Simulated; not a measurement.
# C: symmetry broken, then relaxed and further scans

The task, for C: disturb the structure and relax it again and break the symmetry and see whether a relaxation comes back.

A COD entry behind a cell of this session may itself be a prediction, so a difference from it is no test against experiment.

Program: an electronic-structure code. Level of theory: DFT r2SCAN, scalar-relativistic, plane waves, PAW. These are calculated values, not measurements.

1 further run of the same task is left out (set aside as unsound or not needed).

## Step 1: The structure to begin with

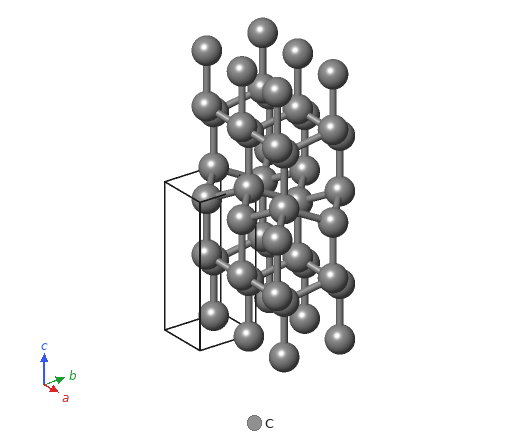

The starting structure, seen slightly off an axis (carbon grey). 3×2×2 cells are drawn.

Coordinates:

```cif
data_structure
_symmetry_space_group_name_H-M 'P 1'
_symmetry_Int_Tables_number 1
_cell_length_a 2.5032
_cell_length_b 2.5032
_cell_length_c 4.1689
_cell_angle_alpha 90.000
_cell_angle_beta 90.000
_cell_angle_gamma 120.000
_cell_volume 22.62
loop_
_atom_site_label
_atom_site_type_symbol
_atom_site_fract_x
_atom_site_fract_y
_atom_site_fract_z
_atom_site_occupancy
C1 C 0.33333 0.66667 0.06273 1
C2 C 0.66667 0.33333 0.56273 1
C3 C 0.33333 0.66667 0.43727 1
C4 C 0.66667 0.33333 0.93727 1
```

It is the result of an earlier relaxation at this level (volume 5.66 Å³/atom; gap on the mesh: 3.60 eV).

## Step 2: The reference: the undisturbed cell on the scan's mesh

input.yaml reads:

```yaml
crystal:
  lattice:
    - [2.5031934983, 0.0, 0.0]
    - [-1.2515967491, 2.1678291601, 0.0]
    - [0.0, 0.0, 4.1688841647]
  atoms:
    - { symbol: C, position: [0.3333333333, 0.6666666667, 0.0627335269] }
    - { symbol: C, position: [0.6666666667, 0.3333333333, 0.5627335269] }
    - { symbol: C, position: [0.3333333333, 0.6666666667, 0.4372664731] }
    - { symbol: C, position: [0.6666666667, 0.3333333333, 0.9372664731] }
basis:
  ecutwfc: 500
kpoints:
  mp_grid: { grid: [12, 12, 6] }
hamiltonian:
  xc: r2scan
scf:
  occupations: { method: gaussian, width: 0.05 }
output:
  forces: true
  stress: true
  eigenvalues: true
  write_density: true
  write_potential: true
  elf: true
  volumetric_format: npy
```

The run is started by

```console
$ dft run input.yaml --threads 2 --pin off --max-ram 5120MiB --backend cpu --events-out ev --progress --plain --runs-dir out
```

The log of the run, shortened:

```text
Warning: RAYON_NUM_THREADS=2 ignored (pool sized by the plan → 2); use --threads N
[...]
Pseudopotentials: kind: paw
Pseudopotential: C, paw, valence charge 4, recommended cutoff 500 eV (meta_gga), C.paw
Functional definition: r2SCAN
[...]
Crystal: 4 atoms, lattice volume = 22.622 Å³
Basis set: ecut = 500 eV, 573 PW (Γ), exchange–correlation on 80×80×128 points (64 copies of the dense FFT grid, shifted against one another)
Bands: 12, of which v1, the nominal top of the filled ones, is band 8 counted from 1 (7 counted from 0)
Symmetry: 24 space group operations
Space group: P63/mmc (ITA 194), of the structure as read, at distance tolerance 2.8e-5 Å
k-points: 76 of 864
[...]
SCF converged after 6 iterations
Free energy (F): -1006.112737 eV
[...]
E sigma→0 (E₀):  -1006.112737 eV
Fermi energy:    15.440900 eV
[...]
--- Forces (eV/Å), atoms counted from 1 ---
  atom   1  C      0.00000000    -0.00000000     0.00017921
  atom   2  C     -0.00000000     0.00000000     0.00017921
  atom   3  C      0.00000000    -0.00000000    -0.00017921
  atom   4  C     -0.00000000     0.00000000    -0.00017921
[...]
--- Stress (GPa, compression-positive) ---
        0.010374       0.000000      -0.000000
        0.000000       0.010374       0.000000
       -0.000000       0.000000      -0.006884
  P = ⅓ Tr σ = 0.0046 GPa (0.046 kbar)
--- Band table (eV; the first three rows and the last of 76) ---
  k-point 0: bands = ["-9.3943", "-3.6520", "-0.7350", "10.3716", "10.3716", "13.1432", "13.6430", "13.6430", "18.8836", "18.8836", "19.2644", "22.1066"]
[...]
```

It took 1.9 s on 2 threads of Arm Neoverse V1, shared host; peak memory 0.34 GiB.

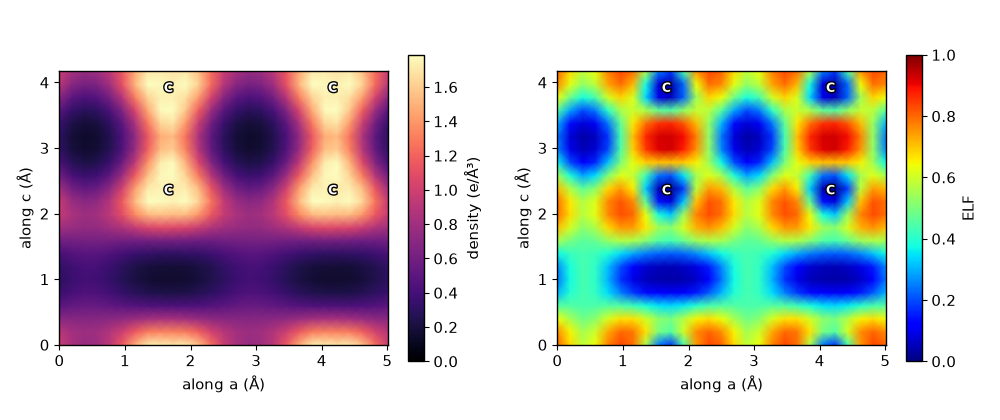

Density (left) and ELF (right) in a lattice plane of the grid's cell (edges 2.50 and 4.17 Å, at 0.333 of the third edge), which holds C. Only atoms in the plane are labelled. Both are smooth fields of the valence electrons: close to the nuclei they are not physical.

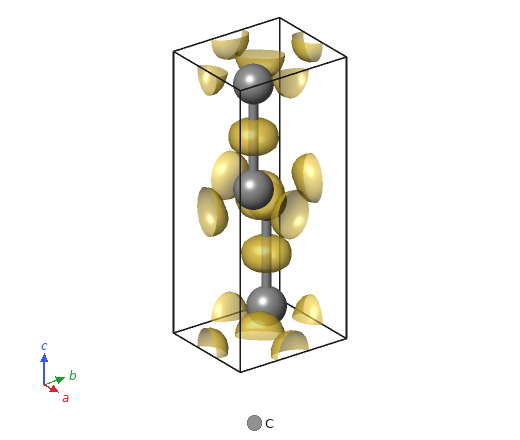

Surface of ELF = 0.85, drawn in one cell.

The highest ELF values outside the cores: 0.94 on the C–C line, 0.8 Å from C.

Reference values: F = -1006.1127 eV; pressure 0.00 GPa; largest force 0.000 eV/Å; gap on the mesh 3.60 eV.

## Step 3: Breaking the symmetry

All atoms moved at random, sigma 0.02 Å a component. Displacements in the unstrained cell, with the mean shift removed:

```
atom  ux (Å)  uy (Å)  uz (Å)
  C1   0.014   0.000   0.009
  C2  -0.009   0.023   0.021
  C3  -0.006  -0.003  -0.038
  C4   0.000  -0.020   0.008
```

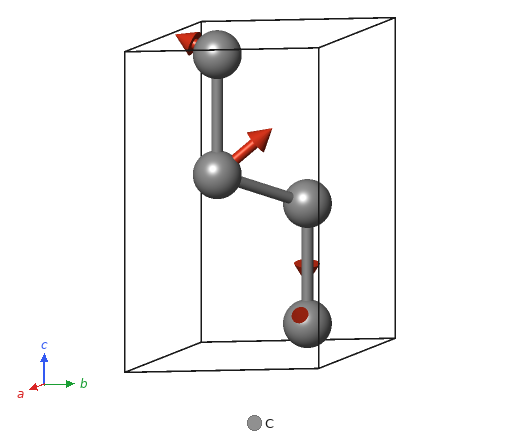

The displacements as arrows, enlarged. Each atom of the cell is drawn once.

## Step 4: Single point of the disturbed structure

input.yaml reads:

```yaml
crystal:
  lattice:
    - [2.5031934983, 0.0, 0.0]
    - [-1.2515967491, 2.1678291601, 0.0]
    - [0.0, 0.0, 4.1688841647]
  atoms:
    - { symbol: C, position: [0.3391661698, 0.6667608213, 0.0648178251] }
    - { symbol: C, position: [0.6684756801, 0.3439294286, 0.5678151123] }
    - { symbol: C, position: [0.3303749103, 0.6653909925, 0.4282389288] }
    - { symbol: C, position: [0.6619832398, 0.3239187575, 0.9391281338] }
basis:
  ecutwfc: 500
kpoints:
  mp_grid: { grid: [12, 12, 6] }
hamiltonian:
  xc: r2scan
scf:
  occupations: { method: gaussian, width: 0.05 }
output:
  forces: true
  stress: true
  eigenvalues: true
  write_density: true
  write_potential: true
  elf: true
  volumetric_format: npy
```

The run is started by

```console
$ dft run input.yaml --threads 2 --pin off --max-ram 5120MiB --backend cpu --events-out ev --progress --plain --runs-dir out
```

The log of the run, shortened:

```text
Warning: RAYON_NUM_THREADS=2 ignored (pool sized by the plan → 2); use --threads N
[...]
Pseudopotentials: kind: paw
Pseudopotential: C, paw, valence charge 4, recommended cutoff 500 eV (meta_gga), C.paw
Functional definition: r2SCAN
[...]
Crystal: 4 atoms, lattice volume = 22.622 Å³
Basis set: ecut = 500 eV, 573 PW (Γ), exchange–correlation on 80×80×128 points (64 copies of the dense FFT grid, shifted against one another)
[...]
  atom   3  C      0.04358594     0.72594310     2.66740723
  atom   4  C      0.37714346     0.95776426    -0.34312909
[...]
--- Stress (GPa, compression-positive) ---
       -0.071987      -0.214610      -0.332229
       -0.214611       0.492896      -1.148107
       -0.332230      -1.148111       0.310752
  P = ⅓ Tr σ = 0.2439 GPa (2.439 kbar)
--- Band table (eV; the first three rows and the last of 436) ---
  k-point 0: bands = ["-9.3997", "-3.5428", "-0.9620", "10.3077", "10.5214", "12.5814", "13.8555", "14.1228", "18.5280", "18.7737", "19.7814", "22.1610"]
[...]
```

It took 16 s on 2 threads of Arm Neoverse V1, shared host; peak memory 0.5 GiB.

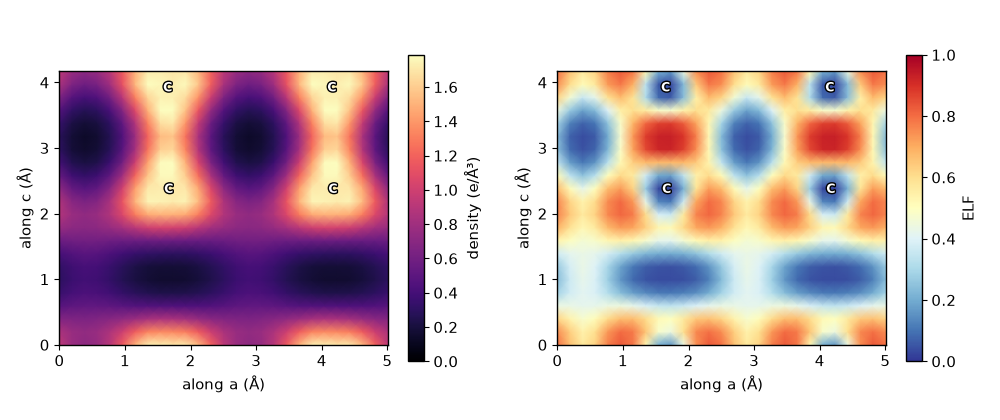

Density (left) and ELF (right) in a lattice plane of the grid's cell (edges 2.50 and 4.17 Å, at 0.324 of the third edge), which holds C. Only atoms in the plane are labelled. Both are smooth fields of the valence electrons: close to the nuclei they are not physical.

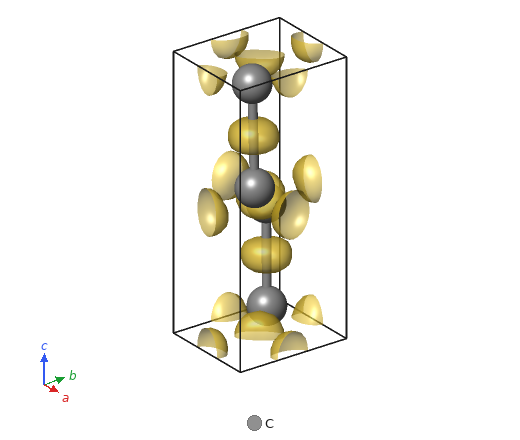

Surface of ELF = 0.85, drawn in one cell.

Outside the cores ELF peaks at 0.94 on the C–C line, 0.8 Å from C.

(Continued in part 2 of 4.)
